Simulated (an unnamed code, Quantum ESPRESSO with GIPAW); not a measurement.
# What 19F NMR sees in a model substituted crystal

The structure was built from a prototype and need not be the compound's stable phase.

The model is La3YF12, made from LaF3: 1 of 4 La replaced by Y at random, relaxed by DFT.

```xyz
16
Lattice="1.7878 6.6530 6.8578 5.0080 1.4167 6.8474 5.0204 6.6536 1.6087" Properties=species:S:1:pos:R:3 pbc="T T T"
La    5.4102    3.9916    8.3145
La    6.3572   10.1909    9.1905
La    3.4667    6.6035    5.6807
Y     7.4853    6.9220    6.3225
F     3.9285    5.0674    3.9547
F     9.8956   12.0923   11.7188
F     5.7583    7.7280    4.9706
F     5.2916    8.5004   10.4347
F     7.4208    5.4962    8.2635
F     3.2652    4.9807    7.4826
F     4.0353    7.9909    7.5247
F     8.2505    9.4707   10.6237
F     6.3526   11.8253    7.2123
F     5.6142    5.6377    6.4754
F     6.9767    8.4876    7.7377
F     4.8631    2.6540    6.4603
```

Atoms are numbered through the whole cell, in this order.

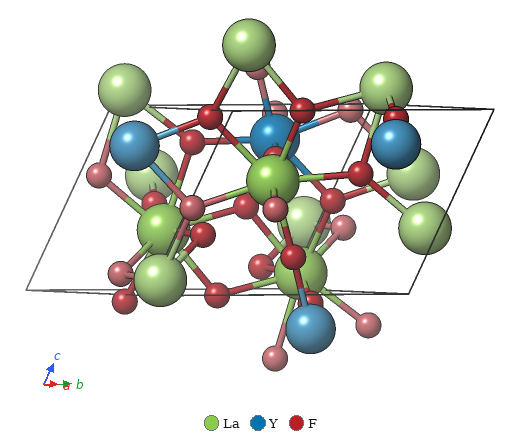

The relaxed model (lanthanum green, yttrium blue, fluorine red). Some periodic images of atoms are drawn too.

```csv
atom,surroundings,mean bond (Å)
F5,F bound to La2,2.338
F6,F bound to LaY,2.270
F7,F bound to La2Y,2.475
F8,F bound to LaY,2.280
F9,F bound to La2Y,2.442
F10,F bound to La3,2.449
F11,F bound to La2,2.369
F12,F bound to La3,2.486
F13,F bound to La2Y,2.476
F14,F bound to La2Y,2.412
F15,F bound to LaY,2.247
F16,F bound to La2,2.359
```

**Question.** What NMR parameters does DFT with PBE give for these sites (GIPAW shieldings, PAW field gradients)?

σ_iso holds no macroscopic shape term. These nuclei have spin ½ and no quadrupolar coupling.

```csv
atom,σ_iso (ppm)
F5,-16.4
F6,78.4
F7,119.1
F8,85.8
F9,91.2
F10,45.3
F11,-3.1
F12,58.7
F13,130.2
F14,100.2
F15,47.7
F16,-12.3
```

This is a single arrangement with periodic repeats, not an average over the disorder. Spin-orbit coupling is missing, which matters for the heavy atoms and their light neighbours. Semilocal functionals place the empty d states (for La the 4f) of La and Y too low, which deshields neighbouring O and F too much. The k mesh (2×2×2, shifted) is coarse and was not converged for this cell.

Source: calculation with the unnamed code and Quantum ESPRESSO with GIPAW.

Measured cost of this study's runs, whether or not they are used above (PBE, La3YF12, 16 atoms, k-mesh 2×2×2, cutoff 75 Ry), all on 4 MPI ranks of Arm Neoverse V2, shared host:

| program | run | wall time |
| --- | --- | --- |
| Quantum ESPRESSO's pw.x | SCF | 3.1 min |
| Quantum ESPRESSO's gipaw.x | NMR shieldings | 28 min |

Each time is that of one step. Some steps read the files of earlier runs, which need not all be listed here.

[Logs are printed without paths, hosts, clocks, repeated set-up lines and the standing remarks that a program may print on its own settings, such as how far it seeks lower states.]

[Hosts, paths, dates, database ids (printed as entryN), source tags and the programs' standing remarks are cut or masked in the printed files.]

[Where a shifted k mesh is named, it is that of the shielding runs; field gradients and relaxations by the unnamed code can have run on the unshifted mesh.]

[This study's Quantum ESPRESSO runs used a patched development version (8.0dev).]
